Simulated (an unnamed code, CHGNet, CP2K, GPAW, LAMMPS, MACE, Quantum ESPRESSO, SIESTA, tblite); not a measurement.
**Running amorphous Ge (61 atoms) with SIESTA**

Wanted: SIESTA inputs and outputs for amorphous Ge (61 atoms), checked against a plane-wave reference.

Calculated with SIESTA 5.4.2; the method is named at each step.

## (1) Starting point

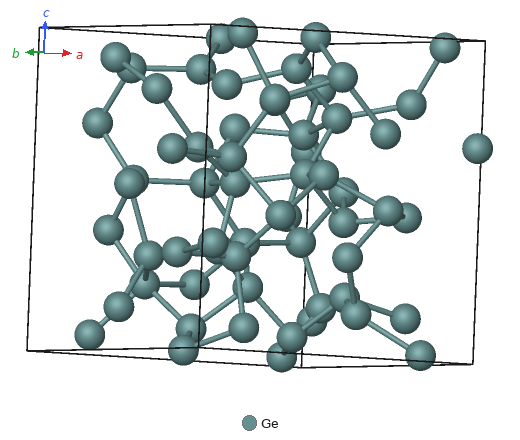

Start, viewed slightly off an axis; germanium teal. Bonds to atoms that aren't drawn are left out. Some periodic images of atoms are drawn too.

The cell holds 61 atoms: 61 Ge. Cell: a = 11.188 Å, b = 11.188 Å, c = 11.188 Å, α = 90.0°, β = 90.0°, γ = 90.0°. 61 atoms (61 Ge) placed at random at 5.25 g/cm³, melted at 3500 K for 10 ps at fixed volume with the Tersoff potential (Tersoff, Phys. Rev. B 39, 5566 (1989)). Quenched from 3500 K to 500 K at 3 K/ps and fixed volume, held 5 ps.

The yardstick, on the same geometry:

```
method                 : Kohn-Sham DFT, PBE, SSSP efficiency 1.3.0 pseudopotentials, plane waves (Quantum ESPRESSO 7.5); sssp-pbe-1.3.0-efficiency, cutoffs 45/360 Ry, Γ point
r.m.s. force component : 0.6362 eV/Å
longest force          : 2.14 eV/Å
pressure               : 3.808 GPa
time                   : 2.9 min on 4 MPI ranks of Arm Neoverse V2, shared host
CPU time               : 11 min
```

## (2) PBE, TZP, shift 0.01 Ry, mesh 300 Ry

Method: Kohn-Sham DFT, PBE, PseudoDojo 0.4.1 norm-conserving pseudopotentials (converted to PSML), numerical atomic orbitals (TZP), diagonalisation.

The .psml files are PseudoDojo norm-conserving potentials that we converted to this format, checked against plane waves on the same files for H, C, O, Si, Ge and Ca alone.

input.fdf reads:

```
SystemLabel cell
NumberOfAtoms 61
NumberOfSpecies 1
%block ChemicalSpeciesLabel
  1 32 Ge
%endblock ChemicalSpeciesLabel
LatticeConstant 1.0 Ang
%block LatticeVectors
  11.18750 0.00000 0.00000
  0.00000 11.18750 0.00000
  0.00000 0.00000 11.18750
%endblock LatticeVectors
PAO.BasisSize TZP
PAO.EnergyShift 0.01 Ry
XC.Functional GGA
XC.Authors PBE
MeshCutoff 300 Ry
%block kgrid_Monkhorst_Pack
  1 0 0 0.0
  0 1 0 0.0
  0 0 1 0.0
%endblock kgrid_Monkhorst_Pack
SolutionMethod diagon
OccupationFunction FD
ElectronicTemperature 580 K
SCF.Mixer.Method Pulay
SCF.Mixer.Weight 0.05
SCF.Mixer.History 8
SCF.Mix Hamiltonian
MaxSCFIterations 300
SCF.DM.Tolerance 1e-04
SCF.H.Tolerance 1.0e-3 eV
WriteForces T
Write.HirshfeldPop T
Write.VoronoiPop T
Write.DM F
Write.H F
XML.Write F
AtomicCoordinatesFormat Fractional
%block AtomicCoordinatesAndAtomicSpecies
  0.52507 0.56824 0.21916 1
  0.05605 0.56356 0.13471 1
  0.72147 0.08165 0.46066 1
  0.22971 0.45591 0.00843 1
  0.45236 0.72770 0.53976 1
  0.36071 0.48535 0.32770 1
  0.42742 0.50912 0.53831 1
  0.98591 0.99839 0.66652 1
  0.73284 0.42012 0.75088 1
  0.32874 0.26722 0.08104 1
  0.93740 0.31727 0.80287 1
  0.52126 0.22213 0.98851 1
  0.06253 0.64906 0.90766 1
  0.19114 0.61655 0.30040 1
  0.00733 0.20846 0.61836 1
  0.24249 0.94121 0.38566 1
  0.25509 0.45757 0.63808 1
  0.29581 0.27696 0.29962 1
  0.67456 0.17069 0.13837 1
  0.75300 0.64288 0.70293 1
  0.51889 0.87096 0.23039 1
  0.42095 0.72433 0.88970 1
  0.09743 0.45715 0.81101 1
  0.77619 0.42663 0.43105 1
  0.18048 0.92667 0.05845 1
  0.30677 0.10133 0.78552 1
  0.50504 0.03104 0.86224 1
  0.60434 0.38535 0.57068 1
  0.20039 0.13468 0.98464 1
  0.60433 0.72329 0.36184 1
  0.89518 0.73068 0.17570 1
  0.88645 0.23838 0.44944 1
  0.75489 0.37016 0.19653 1
  0.11367 0.62146 0.51982 1
  0.24101 0.80300 0.53868 1
  0.17993 0.92807 0.71333 1
  0.05895 0.24107 0.30132 1
  0.88975 0.94384 0.46134 1
  0.58658 0.77796 0.71469 1
  0.36320 0.13270 0.42920 1
  0.36622 0.63527 0.08354 1
  0.74535 0.70832 0.01694 1
  0.98448 0.92377 0.14242 1
  0.54050 0.17482 0.56259 1
  0.57537 0.07348 0.30876 1
  0.98079 0.20335 0.97977 1
  0.04657 0.01282 0.32613 1
  0.57495 0.86036 0.99414 1
  0.87069 0.74136 0.85006 1
  0.65622 0.00927 0.69440 1
  0.83884 0.95689 0.81703 1
  0.30123 0.81113 0.22061 1
  0.96671 0.35071 0.14270 1
  0.83797 0.04702 0.01947 1
  0.66017 0.51595 0.07189 1
  0.87572 0.59234 0.53091 1
[... 1 atom lines left out ...]
  0.38187 0.50627 0.83850 1
  0.82429 0.75041 0.37549 1
  0.21542 0.80128 0.88428 1
  0.57150 0.40861 0.89648 1
%endblock AtomicCoordinatesAndAtomicSpecies
```

Started as:

```sh
> OMP_NUM_THREADS=1 mpirun -np 2 siesta < input.fdf > output.txt
```

Log:

```text
Version         : 5.4.2
reinit: System Name:
reinit: System Label: cell
initatom: Reading input for the pseudopotentials and atomic orbitals ----------
Species number:   1 Atomic number:   32 Label: Ge
Ground state valence configuration (from tables):   4s02  4p02  4d00  4f00
---- Processing specs for species: Ge
GGA--PBE XC_GGA_X_PBE--XC_GGA_C_PBE pb
Semicore shell(s) with 10 electrons included in the valence for Ge
Semicore shell(s): 3d
Fallback to non-perturbative polarization scheme for Ge
Please see the manual if this is not desired in principle
Ge pseudopotential only contains V_ls up to l=2 -- lmxkb reset.
Using PAO.SplitTailNorm
%block ChemicalSpeciesLabel
    1   32 Ge                      # Species index, atomic number, species label
%endblock ChemicalSpeciesLabel
%block PAO.Basis                 # Define Basis set
Ge                    4                    # Species label, number of l-shells
 n=4   0   3                         # n, l, Nzeta
   5.264      3.748      4.214
   1.000      1.000      1.000
 n=4   1   3                         # n, l, Nzeta
   6.996      5.083      5.681
   1.000      1.000      1.000
 n=3   2   1                         # n, l, Nzeta
   2.782
   1.000
 n=4   2   1                         # n, l, Nzeta
   6.996
   1.000
%endblock PAO.Basis
coor:   Atomic-coordinates input format  =     Fractional
siesta: System type = bulk
initatomlists: Number of atoms, orbitals, and projectors:     61  1342  1098
siesta: ******************** Simulation parameters ****************************
Total number of electrons:   854.000000
Total ionic charge:   854.000000
 Kpoints in:            1 . Kpoints trimmed:            1
siesta: k-grid: Number of k-points = 1
siesta: k-points from Monkhorst-Pack grid
siesta: k-cutoff (effective) =     5.594 Ang
siesta: k-point supercell and displacements
siesta: k-grid:     1     0     0      0.000
siesta: k-grid:     0     1     0      0.000
siesta: k-grid:     0     0     1      0.000
                     ====================================
                        Single-point calculation
                     ====================================
outcell: Unit cell vectors (Ang):
       11.187500    0.000000    0.000000
        0.000000   11.187500    0.000000
        0.000000    0.000000   11.187500
outcell: Cell vector modules (Ang)   :   11.187500   11.187500   11.187500
outcell: Cell angles (23,13,12) (deg):     90.0000     90.0000     90.0000
outcell: Cell volume (Ang**3)        :   1400.2292
Gamma-point calculation with multiply-connected orbital pairs
Gamma-point calculation with multiply-connected orbital pairs
Folding of H and S implicitly performed
Folding of H and S implicitly performed
new_DM -- step:     1
Initializing Density Matrix...
Attempting to read DM from file... Failed...
DM filled with atomic data:
InitMesh: MESH = 120 x 120 x 120 = 1728000
InitMesh: Mesh cutoff (required, used) =   300.000   317.979 Ry
stepf: Fermi-Dirac step function
        iscf     Eharris(eV)        E_KS(eV)     FreeEng(eV)     dDmax    Ef(eV) dHmax(eV)
   scf:    1  -148169.992164  -148177.420418  -148177.529021  1.111044 -3.661158  4.330163
   scf:    2  -148178.547180  -148178.022005  -148178.132909  0.012373 -3.682120  3.401942
   scf:    3  -148179.374696  -148178.808713  -148178.926207  0.028722 -3.731034  2.065277
   scf:    4  -148179.972994  -148179.456345  -148179.580654  0.046960 -3.802011  1.179080
   scf:    5  -148179.984187  -148179.750732  -148179.877162  0.048190 -3.861717  0.590519
   scf:    6  -148179.811176  -148179.798529  -148179.922019  0.013625 -3.868892  0.465636
   scf:    7  -148179.828397  -148179.817759  -148179.942080  0.008766 -3.877202  0.170408
   scf:    8  -148179.830617  -148179.826072  -148179.948423  0.004267 -3.873549  0.083875
   scf:    9  -148179.826619  -148179.826494  -148179.949023  0.000468 -3.873293  0.059693
   scf:   10  -148179.828870  -148179.827798  -148179.950002  0.001760 -3.869824  0.034455
   scf:   11  -148179.829007  -148179.828459  -148179.950375  0.001725 -3.865686  0.022222
   scf:   12  -148179.828617  -148179.828540  -148179.950415  0.000255 -3.864834  0.018800
   scf:   13  -148179.828418  -148179.828493  -148179.950496  0.000536 -3.862526  0.007389
   scf:   14  -148179.828462  -148179.828478  -148179.950503  0.000045 -3.862272  0.006058
   scf:   15  -148179.828421  -148179.828451  -148179.950518  0.000097 -3.861860  0.004090
   scf:   16  -148179.828407  -148179.828430  -148179.950525  0.000076 -3.861698  0.002932
   scf:   17  -148179.828386  -148179.828408  -148179.950528  0.000081 -3.861664  0.001310
   scf:   18  -148179.828406  -148179.828407  -148179.950528  0.000017 -3.861653  0.001037
   scf:   19  -148179.828409  -148179.828408  -148179.950528  0.000024 -3.861635  0.000508
SCF Convergence by DM+H criterion
max |DM_out - DM_in|         :     0.0000240528
max |H_out - H_in|      (eV) :     0.0005079829
SCF cycle converged after 19 iterations
Using DM_out to compute the final energy and forces
siesta: E_KS(eV) =          -148179.8284
siesta: E_KS - E_eggbox =   -148179.8284
siesta: Atomic forces (eV/Ang):
     1   -0.126700    0.477182    0.963582
     2   -0.987651   -0.144159   -0.754213
     3    0.941534   -0.108353    0.868489
     4    0.671954   -0.661139   -0.625910
     5    0.575004   -0.103651    0.302293
     6   -0.009989   -1.293686    0.655768
     7    1.390857    0.784529   -0.751539
     8   -0.417675   -0.161086   -0.798425
     9    0.316572    0.261732    0.243039
    10    0.465929    1.089967    0.948907
    11   -0.952827   -0.271954   -1.410432
    12    0.118360   -0.691323   -0.172695
[...]
57   -0.131731    0.323766    0.216068
    58   -0.159917    0.407785   -0.021431
    59   -0.255456   -0.047464    0.592893
    60   -0.138685   -0.036133   -0.212358
    61    0.218131    0.249774    0.452665
----------------------------------------
   Tot    0.002539    0.003310    0.003068
----------------------------------------
   Max    1.905874
   Res    0.691222    sqrt( Sum f_i^2 / 3N )
----------------------------------------
   Max    1.905874    constrained
Stress tensor Voigt[x,y,z,yz,xz,xy] (kbar):      -50.71      -52.20      -65.47        1.45        1.73       -0.15
(Free)E + p*V (eV/cell)  -148130.8974
Target enthalpy (eV/cell)  -148179.9505
siesta: Program's energy decomposition (eV):
siesta: Ebs     =    -19541.954493
siesta: Eions   =    148294.852537
siesta: Ena     =      2883.336078
siesta: Ekin    =    111409.160578
siesta: Enl     =    -78215.526821
siesta: DEna    =       270.385451
siesta: DUscf   =         9.358423
siesta: Ex      =    -34331.337494
siesta: Ec      =     -1910.352085
siesta: Exc     =    -36241.689580
siesta: Eharris =   -148179.828409
siesta: Etot    =   -148179.828408
siesta: FreeEng =   -148179.950528
siesta: Final energy (eV):
siesta:  Band Struct. =  -19541.954493
siesta:       Kinetic =  111409.160578
siesta:       Hartree =   47238.974962
siesta:         Exch. =  -34331.337494
siesta:         Corr. =   -1910.352085
siesta:   Exch.-corr. =  -36241.689580
siesta:  Ion-electron = -201244.102833
siesta:       Ion-ion =  -69342.171535
siesta:         Total = -148179.828408
siesta:         Fermi =      -3.861635
siesta: Stress tensor (static) (eV/Ang**3):
siesta:    -0.031652   -0.000096    0.001080
siesta:    -0.000096   -0.032581    0.000908
siesta:     0.001080    0.000908   -0.040864
siesta: Cell volume =       1400.229248 Ang**3
siesta: Pressure (static):
siesta:                Solid            Molecule  Units
siesta:           0.00038155          0.00036425  Ry/Bohr**3
siesta:           0.03503221          0.03344413  eV/Ang**3
siesta:          56.12778532         53.58339740  kBar
    Orbital volume contribution        =          61.184097 eV
    (Free)E + p_basis*V_orbitals       =     -148118.766431 eV
    (Free)Eharris+ p_basis*V_orbitals  =     -148118.766432 eV
Hirshfeld Atomic Populations:
Atom #   charge [q] valence [e]  Species
     1    -0.001999   14.001999  Ge
     2     0.021555   13.978445  Ge
     3    -0.012414   14.012414  Ge
     4    -0.016938   14.016938  Ge
     5     0.006470   13.993530  Ge
     6    -0.003148   14.003148  Ge
     7     0.002508   13.997492  Ge
     8    -0.006365   14.006365  Ge
     9     0.005612   13.994388  Ge
    10    -0.006583   14.006583  Ge
    11     0.020052   13.979948  Ge
    12    -0.015155   14.015155  Ge
[...]
--------------------
 Total     0.000078
Voronoi Atomic Populations:
Atom #   charge [q] valence [e]  Species
[...]
57     0.020240   13.979760  Ge
    58    -0.004466   14.004466  Ge
    59    -0.001423   14.001423  Ge
    60    -0.005099   14.005099  Ge
    61    -0.025397   14.025397  Ge
--------------------
 Total     0.000078
```

Banners, paths, timers and routine set-up lines are dropped from the logs unmarked, and long logs keep their key lines alone; longer cuts are marked.

Compared with the plane-wave run:

```yaml
r_m_s_force_component: 0.6912 eV/Å
r_m_s_difference_of_force_components: 101.1 meV/Å
longest_difference_of_force_vectors: 290.6 meV/Å
force_difference_over_r_m_s_force: 15.9 %
slope_of_forces_against_the_reference_s: 1.077
correlation_of_force_components: 0.9918
pressure: 5.613 GPa
pressure_difference: 1.804 GPa
```

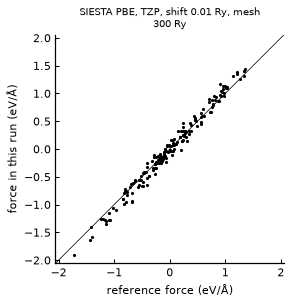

Force components against those of the reference; the line marks equality.

Local excerpt of 9 atoms (numbers count through the whole input) about Ge58, picked at random; x, y, z are measured from there.

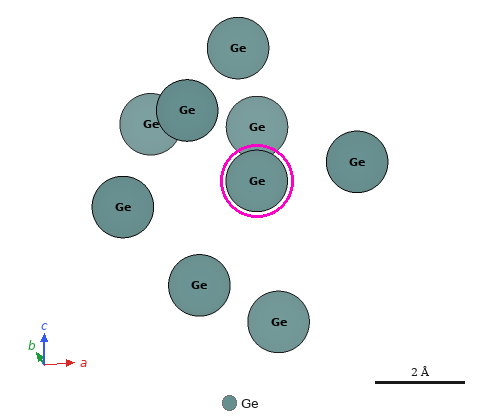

The atoms of the table, within 3.8 Å (arrows a, b, c point along x, y, z); some may hide others; the central atom is ringed.

```csv
atom,x,y,z,distance (Å),bonds,Hirshfeld charge (e),Fx,Fy,Fz (eV/Å)
Ge58,0.00,0.00,0.00,0.00,4,0.00,-0.16,0.41,-0.02
Ge61,2.12,-1.09,0.65,2.47,4,-0.02,0.22,0.25,0.45
Ge22,0.44,2.44,0.57,2.54,5,-0.03,0.07,0.00,-0.94
Ge4,-1.70,-0.56,1.90,2.61,5,-0.02,0.67,-0.66,-0.63
Ge17,-1.42,-0.54,-2.24,2.71,5,-0.01,-1.91,-0.69,1.01
Ge41,-0.18,1.44,2.74,3.10,4,0.02,-0.49,-0.17,0.07
Ge23,-3.18,-0.55,-0.31,3.24,4,0.04,1.27,0.24,0.32
Ge7,0.51,0.03,-3.36,3.40,4,0.00,1.39,0.78,-0.75
Ge60,-1.86,3.30,0.51,3.82,4,-0.01,-0.14,-0.04,-0.21
```

Forces lie 16 % from the reference's.

## (3) What came out

```
force difference from the reference : SIESTA PBE, TZP, shift 0.01 Ry, mesh 300 Ry, 16 %
```

What this shows: The PBE run in local orbitals differs by 16 % (SIESTA PBE, TZP, shift 0.01 Ry, mesh 300 Ry); basis, grid and potentials can all enter. In pressure, SIESTA PBE, TZP, shift 0.01 Ry, mesh 300 Ry misses by +1.8 GPa, at the same functional. The reference's pressure holds the uncorrected Pulay stress of its 45 Ry basis, so small pressure differences, and their order, may be the reference's own error. The quench rate of 3 K/ps is many orders above laboratory rates, so the cell is likely richer in defects and strain than a real sample. The network of bonds at the start is that of the classical potential that made the cell, and needn't be the one that DFT or experiment would give. The electronic-structure runs sample only Γ, in a cell whose shortest periodic width is 11 Å, which is coarse for a cell with partly filled levels.

[Also dropped from logs without a mark: logging warnings of Python, and SIESTA's first energy breakdown and zero terms.]

[Logs are printed without paths, hosts, clocks, repeated set-up lines and the standing remarks that a program may print on its own settings, such as how far it seeks lower states.]

[Hosts, paths, dates, database ids (printed as entryN), source tags and the programs' standing remarks are cut or masked in the printed files.]
